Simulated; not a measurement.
# Sb_N in AlN: formation energy and charge states

Sb on an N site (Sb_N) in AlN (P6₃mc), in a supercell of 72 atoms, by r²SCAN. Formation energies are given with chemical potentials of the pure elements. For N that is the N-rich limit. Other conditions shift all charge states alike, by an amount that depends on the compounds of Sb too. Each straight piece belongs to one charge state, whose charge is the slope; dots mark the transition levels.

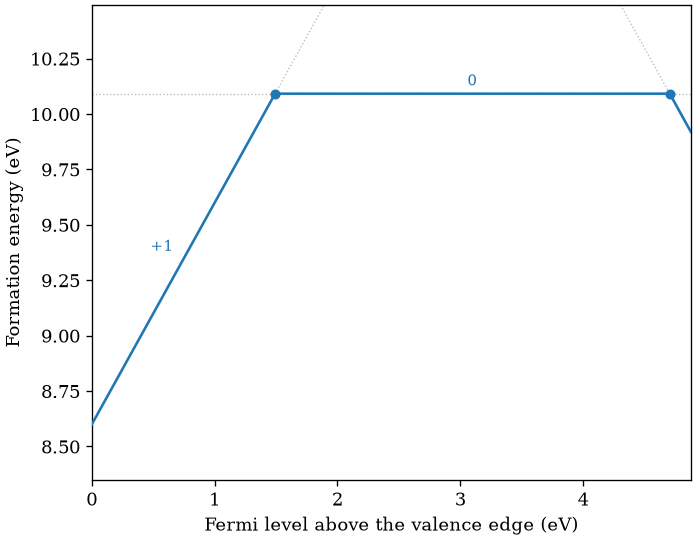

From the valence edge to the conduction edge the lowest charge state goes +1 → 0 → −1. The transition levels are ε(+1/0) = 1.49 eV and ε(0/−1) = 4.70 eV above the valence edge. ε(0/−1) lies so close to a band edge that a cell of 72 atoms can't tell it from a shallow level.

Charge states from +1 to −1 were run. The corrections for finite cell size reach 0.62 eV. The gap is 4.88 eV in r²SCAN, as a rule still less than the measured one. The chemical potential of Sb is that of the pure element; where a compound with the host's elements holds it more firmly, the true limit is lower, which raises all these energies alike and leaves the levels alone.

Unless a measurement is named, the values are calculated.

Measured cost of this study's runs, whether or not they are used above, all on 4 threads of Arm Neoverse V2, shared host:

| run | level | formula | atoms | charge | k-mesh | cutoff | runs | wall time |
| --- | --- | --- | --- | --- | --- | --- | --- | --- |
| relaxation of atoms | r2SCAN, spin-polarised | Al36SbN35 | 72 | -1 | 1×1×1 | 500 eV | 1 | 4 min |
| relaxation of atoms | r2SCAN | Al36SbN35 | 72 | 0 | 1×1×1 | 500 eV | 1 | 99 s |
| relaxation of atoms | r2SCAN, spin-polarised | Al36SbN35 | 72 | +1 | 1×1×1 | 500 eV | 1 | 5.5 min |
| relaxation of atoms and bands | r2SCAN | AlN | 8 | 0 | 3×3×1 | 500 eV | 1 | 8.8 s |
| SCF and fields at the nuclei, from a saved state | r2SCAN, spin-polarised | Al36SbN35 | 72 | -1 | 2×2×2 | 500 eV | 1 | 2.8 min |
| SCF, from a saved state | r2SCAN | Al36SbN35 | 72 | 0 | 2×2×2 | 500 eV | 3 | 55 to 78 s each |
| SCF and fields at the nuclei, from a saved state | r2SCAN, spin-polarised | Al36SbN35 | 72 | +1 | 2×2×2 | 500 eV | 1 | 3.8 min |
| SCF and bands | r2SCAN | AlN | 8 | 0 | 6×6×2 | 500 eV | 1 | 7.4 s |
| place-levels (post-processing) | r2SCAN | Al36SbN35 | 72 | 0 | – | – | 1 | 0.32 s |

Each time is that of one step. Some steps read the files of earlier runs, which need not all be listed here.
